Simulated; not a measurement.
# Mg2Ge (Fm-3m): from the cell to its phonons, part 2 of 2

The cell of Mg2Ge (Fm-3m) is at rest. What are its phonons? After the zone centre comes a 4×4×4 q mesh on a 12×12×12 k mesh.

DFT PBEsol, scalar-relativistic, plane waves, PAW; PAW set soft_1.

So far. Step 2 (Modes at Γ): Before it was imposed, the acoustic sum rule was missed by 2.3e-5 eV/Å². Small misses are needed for a sound result but don't prove that mesh and cutoff are converged. The lowest optical mode is real, 216 cm⁻¹.

The database entry behind the starting cell differs from later determinations by our own check (0.1 to 0.3 % short, probably kX units), so it need not match the best structure at ambient conditions.

## (3) Phonons on a q mesh

Stability and thermal properties need the whole zone. Linear response on a 4×4×4 q mesh gives force constants as far as a supercell of that size would.

Contents of input.yaml:

```yaml
crystal:
  lattice:
    - [0.0, 3.1819484349, 3.1819484349]
    - [3.1819484349, 0.0, 3.1819484349]
    - [3.1819484349, 3.1819484349, 0.0]
  atoms:
    - { symbol: Mg, position: [0.25, 0.25, 0.25] }
    - { symbol: Mg, position: [0.75, 0.75, 0.75] }
    - { symbol: Ge, position: [0.0, 0.0, 0.0] }
kpoints:
  mp_grid: { grid: [12, 12, 12] }
hamiltonian:
  xc: pbesol
  pseudopotentials: { kind: paw, paw: { folder: soft_1 }, xc_functional: pbe }
scf:
  occupations: { method: gaussian, width: 0.01 }
output:
  eigenvalues: true
phonons:
  method: dfpt
  qmesh: [4, 4, 4]
  temperatures: { t_max: 1000, t_step: 50 }
  qpath:
    path:
      - [[0.0, 0.0, 0.0], [0.5, 0.0, 0.5], [0.625, 0.25, 0.625]]
      - [[0.375, 0.375, 0.75], [0.0, 0.0, 0.0], [0.5, 0.5, 0.5], [0.5, 0.25, 0.75], [0.5, 0.0, 0.5]]
    npoints: 10
```

Run with:

```console
$ dft run input.yaml --threads 4 --pin off --max-ram 10240MiB --backend cpu --events-out ev --progress --plain --runs-dir out
```

Numbers of over 12 decimals in the logs are rounded to 6 here.

The program printed:

```text
Warning: phonons: the dynamical matrix that this run interpolates holds no multipole term above the dipole-dipole one, and a site of this crystal is no centre of inversion, so its interpolated transverse optical and acoustic branches and sound speeds can stay off near Gamma, and the density of states and the thermodynamics with them. What a run solves at a wave vector of phonons.qpoints, Gamma apart, where the deck admits one, is free of this, and under fd what a larger phonons.supercell samples
[...]
Crystal: 3 atoms, lattice volume = 64.433 Å³
Basis set: ecut = 420 eV, 1243 PW (Γ), exchange–correlation on 64×64×64 points (8 copies of the dense FFT grid, shifted against one another)
Bands: 21, of which v1, the nominal top of the filled ones, is band 17 counted from 1 (16 counted from 0)
Symmetry: 48 space group operations
k-points: 72 of 1728
[...]
SCF iter   1: F=—  HF=-8078.548833 eV  |F-HF|=—  |Δ(HF+E_count)|=         —  Δρ=3.26e-2  dr2=5.54e-1  ethr=3.10e-3  ⟨swp⟩=6.1  Hψ=6812  notcnv=0
[...]
SCF iter   9: F=-8078.463689 eV  HF=-8078.463689 eV  |F-HF|=9.09e-13  |Δ(HF+E_count)|=  1.00e-11  Δρ=2.35e-8  dr2=1.22e-13  ethr=1.00e-12  ⟨swp⟩=5.2  Hψ=6137  notcnv=0
[...]
SCF 1 converged in 9 iterations: F = -8078.463689 eV  dr2 = 1.22e-13
[...]
iter 1 solved again at ethr=3.87e-8 eV; its pass at ethr=3.10e-3 eV (dr2=1.32e-5 eV) is discarded
SCF iter   1: F=—  HF=-8078.463689 eV  |F-HF|=—  |Δ(HF+E_count)|=         —  Δρ=1.35e-7  dr2=5.07e-12  ethr=3.87e-8  ⟨swp⟩=4.0  Hψ=11366  notcnv=0
eigensolver tolerance schedule: the retry pair's looser diagonalisation over-reported the residual by 2593859.42 of it (diagonalisation noise at an unbounded share of the residual, at the tolerance the schedule requests for it); recorded, not acted on — ethr = c·dr2/N_el stays at c = 1.0e-1
[...]
SCF iter   2: F=—  HF=-8078.463689 eV  |F-HF|=—  |Δ(HF+E_count)|=   7.00e-7  Δρ=9.74e-8  dr2=3.86e-12  ethr=1.00e-12  ⟨swp⟩=6.4  Hψ=7008  notcnv=0
SCF iter   3: F=-8078.463689 eV  HF=-8078.463689 eV  |F-HF|=9.09e-13  |Δ(HF+E_count)|=    0.00e0  Δρ=6.21e-8  dr2=1.11e-12  ethr=1.00e-12  ⟨swp⟩=1.0  Hψ=3312  notcnv=0
SCF 2 converged in 3 iterations: F = -8078.463689 eV  dr2 = 1.11e-12
k-points: 163 of 1728 (irreducible under 8 space group operations, time reversal used)
[...]
SCF iter   3: F=-8078.463689 eV  HF=-8078.463689 eV  |F-HF|=4.55e-12  |Δ(HF+E_count)|=  7.28e-12  Δρ=4.42e-8  dr2=7.25e-13  ethr=1.00e-12  ⟨swp⟩=1.0  Hψ=7503  notcnv=0
SCF 3 converged in 3 iterations: F = -8078.463689 eV  dr2 = 7.25e-13
NSCF: frozen V_eff on 163 k-points
[...]
── the response to a field inside a basis, on 14×14×14 k-points: an SCF that follows is theirs, and a resumed run solves both again ──
Bands: 18, of which v1, the nominal top of the filled ones, is band 17 counted from 1 (16 counted from 0)
k-points: 280
[...]
Eigensolver: Dense (280 Hₖ)
SCF iter   1: F=—  HF=-8078.460500 eV  |F-HF|=—  |Δ(HF+E_count)|=         —  Δρ=6.90e-5  dr2=1.04e-6  ethr=1.00e-1
[...]
SCF iter   3: F=-8078.460502 eV  HF=-8078.460502 eV  |F-HF|=4.49e-8  |Δ(HF+E_count)|=   5.48e-7  Δρ=1.30e-5  dr2=4.81e-8  ethr=1.14e-9
SCF 1 converged in 3 iterations: F = -8078.460502 eV  dr2 = 4.81e-8
[...]
DFPT response loops at q = (0, 0, 0) (fractional): preconditioner auto → Resta (q_TF=auto, 2.453 Å⁻¹)  ε∞=27.0 (no band partly filled); β = 1.00, the filter's whole step (`scf.mixing.beta` (0.50) is not read by the response loops at its default; to damp them type it under 1.00, their step now; it binds the ground state too); Broyden in place of MSR1
[...]
SCF converged after 9 iterations
Free energy (F): -8078.463689 eV
[...]
Internal energy: -8078.463689 eV  (E = F + TS)
E sigma→0 (E₀):  -8078.463689 eV
Fermi energy:    6.899448 eV
[...]
--- Band table (eV; the first three rows and the last of 72) ---
  k-point 0: bands = [... 13 lower, -2.9327, 6.8582, 6.8582, 6.8582, 7.8925, 9.6980, 9.6980, 9.6980]
  k-point 1: bands = [... 13 lower, -2.8739, 6.0739, 6.7823, 6.7823, 8.3838, 9.8366, 9.8366, 9.8598]
  k-point 2: bands = [... 13 lower, -2.7023, 4.9296, 6.6061, 6.6061, 8.4873, 10.1046, 10.1046, 10.6333]
  k-point 71: bands = [... 13 lower, -1.1870, 3.1719, 3.1719, 4.1244, 9.5963, 10.5904, 10.6732, 10.6732]
--- Phonons (Γ-DFPT): 2 representative perturbations + reference (Σ response iterations 6) ---
  ASR residual: 2.457e-5 → 0.000e0 eV/Å²; symmetrization residual: 1.043e-6 eV/Å²
  ASR residual per site (eV/Å²): 2.46e-5 2.46e-5 2.59e-7
  Γ frequencies (cm⁻¹): 0.00 0.00 0.00 215.80 215.80 215.80 255.43 255.43 255.43
  Unit cell's response to a homogeneous field: 3 representative field directions (Σ response iterations 12)
  ε∞ (high-frequency dielectric tensor):
       16.407788    -0.000000     0.000000
       -0.000000    16.407788     0.000000
        0.000000     0.000000    16.407788
  ε⁰ (static dielectric tensor): not given — the deck does not say what the cell's rigid motions are, and on a molecule in a box or a wire the rigid rotations would enter the sum over the modes at Γ. For a crystal or a slab, whose only rigid motions are the translations, set phonons.rigid_motions: translations.
  Born effective charges Z* (e; rows j = field, columns β = displacement):
    site 0:
         1.79862   -0.00000    0.00000
         0.00000    1.79862    0.00000
        -0.00000    0.00000    1.79862
    site 1:
         1.79862    0.00000    0.00000
        -0.00000    1.79862   -0.00000
        -0.00000    0.00000    1.79862
    site 2:
        -3.59725    0.00000   -0.00000
         0.00000   -3.59725    0.00000
         0.00000   -0.00000   -3.59725
  Z* charge neutrality: 2.860e-3 e pre-enforcement
  solved inside a basis spanned on the 12×12×12 k-mesh, on 14×14×14 k-points transformed towards the longest dipole: ε∞ is read to err by 5.2e-2, Z* by 1.6e-2 e; Z* is corrected for what the basis lacks
  optical modes at Γ without the LO–TO term, one row a degenerate level:
      ω (cm⁻¹)  modes    IR ((D/Å)²/amu)
        215.80      3            30.7559
        255.43      3             0.0000
  optical modes at Γ + LO–TO along q̂ = [1.0000, 0.0000, 0.0000]:
      ω (cm⁻¹)  modes    IR ((D/Å)²/amu)
        215.80      2            20.5039
        255.43      3             0.0000
        259.33      1            10.2520
  optical modes at Γ + LO–TO along q̂ = [0.0000, 1.0000, 0.0000]:
      ω (cm⁻¹)  modes    IR ((D/Å)²/amu)
        215.80      2            20.5039
        255.43      3             0.0000
        259.33      1            10.2520
  optical modes at Γ + LO–TO along q̂ = [0.0000, 0.0000, 1.0000]:
      ω (cm⁻¹)  modes    IR ((D/Å)²/amu)
        215.80      2            20.5039
        255.43      3             0.0000
        259.33      1            10.2520
--- Phonons (arbitrary-q DFPT): 8 irreducible q on the 4×4×4 mesh ---
  q = [0.0000, 0.0000, 0.0000] (star 1, of the zone-centre solve; hermiticity 4.18e-7, symmetrization 3.41e-12): -0.00 0.00 0.00 215.80 215.80 215.80 255.43 255.43 255.43
  q = [0.0000, 0.0000, 0.2500] (star 8, 2 solved perturbations on 936 of 1728 k-point pairs; hermiticity 2.79e-7, symmetrization 1.99e-12): 67.00 67.00 124.24 211.42 217.36 217.36 241.52 241.52 287.15
[...]
q = [0.0000, 0.2500, 0.2500] (star 6, 4 solved perturbations in 1608 linear systems a pass and spin channel, the states on 510 of 1728 k-point pairs; hermiticity 7.74e-7, symmetrization 9.31e-13): 77.94 77.94 131.01 192.07 192.07 209.35 254.75 254.75 289.50
[...]
sum rule: each row above includes the acoustic sum rule's correction from the zone centre's row sums; it moved no ω² by more than (0.52 cm⁻¹)²
  mesh force constants: q→R imaginary residual 3.75e-18; ASR residual 2.457e-5 → 0.000e0 eV/Å²; symmetrization residual 1.776e-15 eV/Å²
  interpolated dispersion: 63 rows × 9 modes
  density of states and harmonic sums: on the 20×20×20 q-mesh, interpolated from the force constants of a 4×4×4 supercell (with the dipole–dipole term)
  largest difference from the sums on the solved wave vectors: F 1.17e-2 eV, S 1.57e-5 and C_V 4.00e-6 eV/K
  zero-point energy: 0.105686 eV/cell   skipped modes (ω ≤ 0): 3   left out of the sums: 4.17e-5 of the cell's modes: C_V's classical limit lies that fraction below 3 k_B per atom; for a crystal, a wire or a layer, F and S can be off by more, and a phonons.interpolated_qmesh denser along its periods is the remedy for the sampling
```

It took 8.6 min on 4 threads of Arm Neoverse V2, shared host; peak memory 4.8 GiB; 33 min of CPU time.

This step gave:

| Item | Value |
| --- | --- |
| sum-rule residual before enforcement | 2.46e-5 eV/Å² |
| lowest frequency on the path | 0 cm⁻¹ |
| highest frequency on the path or at a solved wavevector | 331.1 cm⁻¹ |
| mean frequency | 189.4 cm⁻¹ |
| Debye temperature (second moment) | 372 K |
| logarithmic mean frequency | 176.5 cm⁻¹ |
| lowest mode on the q mesh (acoustic modes at Γ apart) | 67 cm⁻¹ |
| zero-point energy per atom | 35.23 meV |
| heat capacity at 300 K | 23.14 J/(mol atoms K) |
| vibrational entropy at 300 K | 30.03 J/(mol atoms K) |

Frequencies (cm⁻¹) solved at each irreducible wavevector; negative means imaginary. Frequencies by wavevector, by row:

| q in reciprocal lattice units | star | mode 1 | mode 2 | mode 3 | mode 4 | mode 5 | mode 6 | mode 7 | mode 8 | mode 9 |
| --- | --- | --- | --- | --- | --- | --- | --- | --- | --- | --- |
| 0 0 0 | 1 | 0 | 0 | 0 | 215.8 | 215.8 | 215.8 | 255.4 | 255.4 | 255.4 |
| 0 0 0.25 | 8 | 67 | 67 | 124.2 | 211.4 | 217.4 | 217.4 | 241.5 | 241.5 | 287.1 |
| 0 0 -0.5 | 4 | 85.6 | 85.6 | 156.3 | 219.5 | 219.6 | 219.6 | 233.2 | 233.2 | 280.8 |
| 0 0.25 0.25 | 6 | 77.9 | 77.9 | 131 | 192.1 | 192.1 | 209.3 | 254.8 | 254.8 | 289.5 |
| 0 0.25 -0.5 | 24 | 102.7 | 118.7 | 150.4 | 172.6 | 181.1 | 193.5 | 252.1 | 253.1 | 292.3 |
| 0 0.25 -0.25 | 12 | 100.6 | 103.9 | 148.7 | 178.2 | 201.8 | 223 | 226.8 | 239.9 | 288.3 |
| 0 -0.5 -0.5 | 3 | 116.8 | 116.8 | 149.7 | 154.8 | 154.8 | 160.8 | 261.7 | 261.7 | 331.1 |
| 0.25 -0.5 -0.25 | 6 | 135.6 | 135.6 | 138.4 | 146.1 | 158.6 | 224 | 224 | 270.6 | 283.5 |

Interpolated from a 4×4×4 q mesh, with the LO-TO term (at Γ the limit along the path; where Γ stands inside the path, tables give the limit on arrival). The phonon branches at the labelled points (cm⁻¹):

```csv
point,branch 1,branch 2,branch 3,branch 4,branch 5,branch 6,branch 7,branch 8,branch 9
Γ,0,0,0,216,216,255,255,255,259
X,117,117,150,155,155,161,262,262,331
U,114,127,143,159,172,192,248,255,302
jump to K,114,127,143,159,172,192,248,255,302
Γ,0,0,0,216,216,255,255,255,259
L,86,86,156,220,220,220,233,233,281
W,136,136,138,146,159,224,224,271,284
X,117,117,150,155,155,161,262,262,331
```

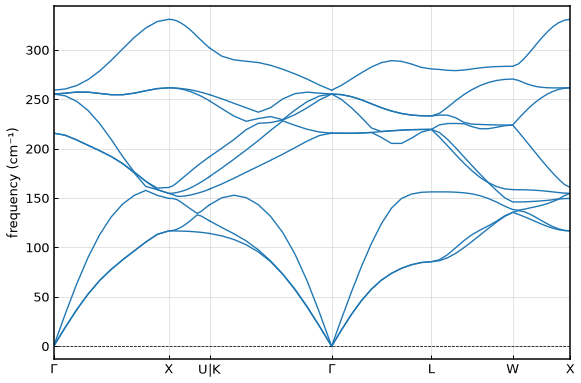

Phonon branches along the path.

The phonon density of states has structure finer than the step of the table below, so its rows give means over 20 cm⁻¹, whole bins alone (the curve runs from 2.5 to 332 cm⁻¹). Peaks (cm⁻¹: height): 112.5: 0.0480, 152.5: 0.0703, 217.5: 0.0477, 252.5: 0.0696, 282.5: 0.0635.

Tetrahedra on a 20×20×20 mesh, mean over bins of 5 cm-1. Interpolated from a 4×4×4 q mesh. The phonon density of states by wavenumber; means over each step:

```csv
wavenumber (cm⁻¹),phonon density of states (1/cm⁻¹/cell)
20,4.2e-4
40,0.00198
60,0.00626
80,0.0202
100,0.0389
120,0.0364
140,0.0290
160,0.0432
180,0.0416
200,0.0449
220,0.0407
240,0.0505
260,0.0457
280,0.0326
300,0.0140
320,0.00349
```

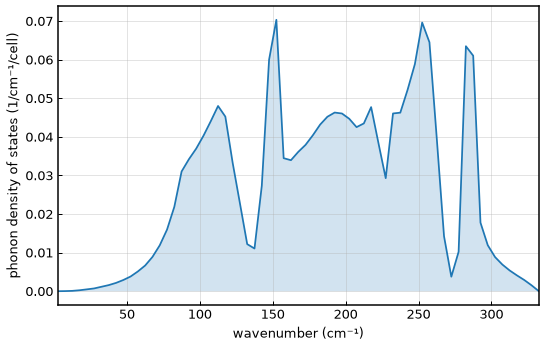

Phonon density of states against wavenumber.

The partial phonon density of states has structure finer than the step of the table below, so its rows give means over 20 cm⁻¹, whole bins alone (the curve runs from -10 to 350 cm⁻¹). Peaks (cm⁻¹: height): Ge 114.5: 0.0342, 150.7: 0.0531; Mg 114.5: 0.0140, 193.8: 0.0413, 254.9: 0.0626, 284.3: 0.0642.

Phonopy on the run's constants, 15x15x15 mesh, Gaussian sigma 2.6 cm-1. Interpolated from a 4×4×4 q mesh. The partial phonon density of states by wavenumber; means over each step; values in 1/cm⁻¹/cell:

```
wavenumber (cm⁻¹)       Ge       Mg
                0   2.7e-5   1.8e-5
               20   2.5e-4   1.7e-4
               40  0.00116   7.3e-4
               60  0.00413  0.00242
               80   0.0134  0.00676
              100   0.0268   0.0117
              120   0.0255   0.0112
              140   0.0221  0.00621
              160   0.0183   0.0256
              180  0.00697   0.0344
              200  0.00853   0.0366
              220  0.00667   0.0340
              240  0.00699   0.0429
              260  0.00543   0.0409
              280  0.00303   0.0306
              300   5.8e-4   0.0121
              320   4.8e-5  0.00356
              340        0   1.1e-4
```

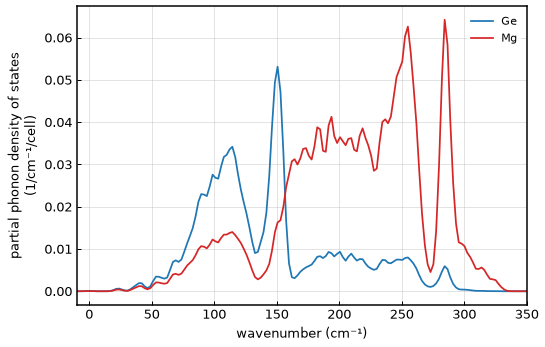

Partial phonon density of states, plotted against wavenumber.

Harmonic thermodynamic functions per atom, from the density of states. Interpolated from a 4×4×4 q mesh. Thermodynamic functions, by row:

```
T (K)  F_vib (meV/atom)  S (J/mol-atom/K)  C_V (J/mol-atom/K)
    0             35.23                 0                   0
   50             34.96             1.992               5.093
  100             32.33             8.497               14.08
  200             16.72                21               21.17
  300             -9.97             30.03               23.14
  400            -44.76              36.8                23.9
  500            -85.79             42.18               24.27
  600            -131.9             46.62               24.47
  700            -182.2             50.41               24.59
  800            -236.2              53.7               24.68
  900            -293.4             56.61               24.73
 1000            -353.4             59.22               24.77
```

Harmonic mean-square displacement, third of the trace. Interpolated from a 4×4×4 q mesh. Mean square displacements, by row:

| T (K) | Mg1 U_eq (Å²) | Mg2 U_eq (Å²) | Ge3 U_eq (Å²) |
| --- | --- | --- | --- |
| 0 | 0.00367 | 0.00367 | 0.00186 |
| 100 | 0.00475 | 0.00475 | 0.00297 |
| 300 | 0.01045 | 0.01045 | 0.00755 |
| 600 | 0.02008 | 0.02008 | 0.01483 |

Symmetry leaves 8 wavevectors to solve. The lowest mode among them, the acoustic zeros apart, lies at q = (0, 0, 0.25) and is real, 67.0 cm⁻¹.

## (4) Isotope substitution, element Ge, natural mass 72.63 amu

An isotope changes the mass and not the force constants, so no new electronic calculation is needed; the shifts show which modes move this element.

The same force constants with the mass of Ge changed from 72.630 to 75.921 u (phonopy, no LO-TO term). Both lists are sorted by frequency; levels can cross, so a row need not hold one and the same mode. Modes under 3 cm⁻¹ are left out. Isotope shifts, by row:

```csv
q,rank,natural mass (cm⁻¹),changed mass (cm⁻¹)
0 0 0,4,215.8,213.9
0 0 0,5,215.8,213.9
0 0 0,6,215.8,213.9
0 0 0,7,255.4,255.4
0 0 0,8,255.4,255.4
0 0 0,9,255.4,255.4
0 0 0.25,1,67,66.01
0 0 0.25,2,67,66.01
0 0 0.25,3,124.2,122.1
0 0 0.25,4,211.4,211.1
0 0 0.25,5,217.4,216.1
0 0 0.25,6,217.4,216.1
0 0 0.25,7,241.5,241.2
0 0 0.25,8,241.5,241.2
0 0 0.25,9,287.1,286.2
0 0 -0.5,1,85.6,84.19
0 0 -0.5,2,85.6,84.19
0 0 -0.5,3,156.3,153.4
0 0 -0.5,4,219.5,218.8
0 0 -0.5,5,219.6,219.6
0 0 -0.5,6,219.6,219.6
0 0 -0.5,7,233.2,231.9
0 0 -0.5,8,233.2,231.9
0 0 -0.5,9,280.8,280.8
0 0.25 0.25,1,77.94,76.91
0 0.25 0.25,2,77.94,76.91
0 0.25 0.25,3,131,128.6
0 0.25 0.25,4,192.1,190.8
0 0.25 0.25,5,192.1,190.8
0 0.25 0.25,6,209.3,209.3
0 0.25 0.25,7,254.8,254.2
0 0.25 0.25,8,254.8,254.2
0 0.25 0.25,9,289.5,288.5
```

A mode of this element alone would shift by -2.19 %. The highest zone-centre frequency without the field goes from 255.4 to 255.4 cm⁻¹ (+0.0 %). The product of the frequency ratios over all optical modes at Γ is 0.974; the product rule, (m/m′)^(3k/2) (M′/M)^(3/2) with k = 1 such atoms and M the mass of the cell, gives 0.974.

## (5) Isotope substitution, element Mg, natural mass 24.305 amu

The same for Mg, from 24.30 to 25.98 u.

The same force constants with the mass of Mg changed from 24.305 to 25.983 u (phonopy, no LO-TO term). Both lists are sorted by frequency; levels can cross, so a row need not hold one and the same mode. Modes under 3 cm⁻¹ are left out. Isotope shifts, by row:

| q | rank | natural mass (cm⁻¹) | changed mass (cm⁻¹) |
| --- | --- | --- | --- |
| 0 0 0 | 4 | 215.8 | 211.6 |
| 0 0 0 | 5 | 215.8 | 211.6 |
| 0 0 0 | 6 | 215.8 | 211.6 |
| 0 0 0 | 7 | 255.4 | 247 |
| 0 0 0 | 8 | 255.4 | 247 |
| 0 0 0 | 9 | 255.4 | 247 |
| 0 0 0.25 | 1 | 67 | 66.23 |
| 0 0 0.25 | 2 | 67 | 66.23 |
| 0 0 0.25 | 3 | 124.2 | 123.2 |
| 0 0 0.25 | 4 | 211.4 | 205.1 |
| 0 0 0.25 | 5 | 217.4 | 212.2 |
| 0 0 0.25 | 6 | 217.4 | 212.2 |
| 0 0 0.25 | 7 | 241.5 | 234.1 |
| 0 0 0.25 | 8 | 241.5 | 234.1 |
| 0 0 0.25 | 9 | 287.1 | 279.2 |
| 0 0 -0.5 | 1 | 85.6 | 84.84 |
| 0 0 -0.5 | 2 | 85.6 | 84.84 |
| 0 0 -0.5 | 3 | 156.3 | 155.4 |
| 0 0 -0.5 | 4 | 219.5 | 212.3 |
| 0 0 -0.5 | 5 | 219.6 | 212.3 |
| 0 0 -0.5 | 6 | 219.6 | 213.6 |
| 0 0 -0.5 | 7 | 233.2 | 227.6 |
| 0 0 -0.5 | 8 | 233.2 | 227.6 |
| 0 0 -0.5 | 9 | 280.8 | 271.5 |
| 0 0.25 0.25 | 1 | 77.94 | 76.87 |
| 0 0.25 0.25 | 2 | 77.94 | 76.87 |
| 0 0.25 0.25 | 3 | 131 | 130.3 |
| 0 0.25 0.25 | 4 | 192.1 | 187.7 |
| 0 0.25 0.25 | 5 | 192.1 | 187.7 |
| 0 0.25 0.25 | 6 | 209.3 | 202.5 |
| 0 0.25 0.25 | 7 | 254.8 | 247.2 |
| 0 0.25 0.25 | 8 | 254.8 | 247.2 |
| 0 0.25 0.25 | 9 | 289.5 | 281.5 |

A mode of this element alone would shift by -3.28 %. The highest zone-centre frequency without the field goes from 255.4 to 247.0 cm⁻¹ (-3.3 %). The product of the frequency ratios over all optical modes at Γ is 0.853; the product rule, (m/m′)^(3k/2) (M′/M)^(3/2) with k = 2 such atoms and M the mass of the cell, gives 0.853.

## (6) Outcome

```yaml
space_group_within_0p01_a: Fm-3m
volume_per_atom: 21.5 Å³
gap_on_the_k_mesh: 0.0826 eV
highest_optical_mode_at_the_zone_centre_no_lo_to_term: 255 cm⁻¹
lowest_optical_zone_centre_mode: 216 cm⁻¹
lowest_mode_on_the_q_mesh_acoustic_modes_at_gamma_apart: 67.0 cm⁻¹
highest_frequency_on_the_path_or_at_a_solved_wavevector: 331 cm⁻¹
zero_point_energy_per_atom: 35.2 meV
heat_capacity_at_300_k: 23.1 J/(mol atoms K)
vibrational_entropy_at_300_k: 30.0 J/(mol atoms K)
debye_temperature_second_moment: 372 K
imaginary_modes_on_the_4x4x4_q_mesh: none
```

**Reading.** The structure is a minimum as far as tested: no mode is imaginary at the 8 irreducible wavevectors of the 4×4×4 mesh, and the softest away from the acoustic zeros lies at 67 cm⁻¹. Without the field, the optical modes at Γ span 216 to 255 cm⁻¹. The highest mode in this list at Γ, 255.4 cm⁻¹, is mostly motion of Mg (100 % of the kinetic energy). The program warns that the interpolation holds no quadrupole term, so branches close to Γ can be off in this crystal. The PAW files were made for PBE and serve the other functionals too. These are harmonic frequencies at zero temperature: anharmonic shifts, linewidths and thermal expansion are left out.

[Logs are printed without paths, hosts, clocks, repeated set-up lines and the standing remarks that a program may print on its own settings, such as how far it seeks lower states.]

[Hosts, paths, dates, database ids (printed as entryN), source tags and the programs' standing remarks are cut or masked in the printed files.]
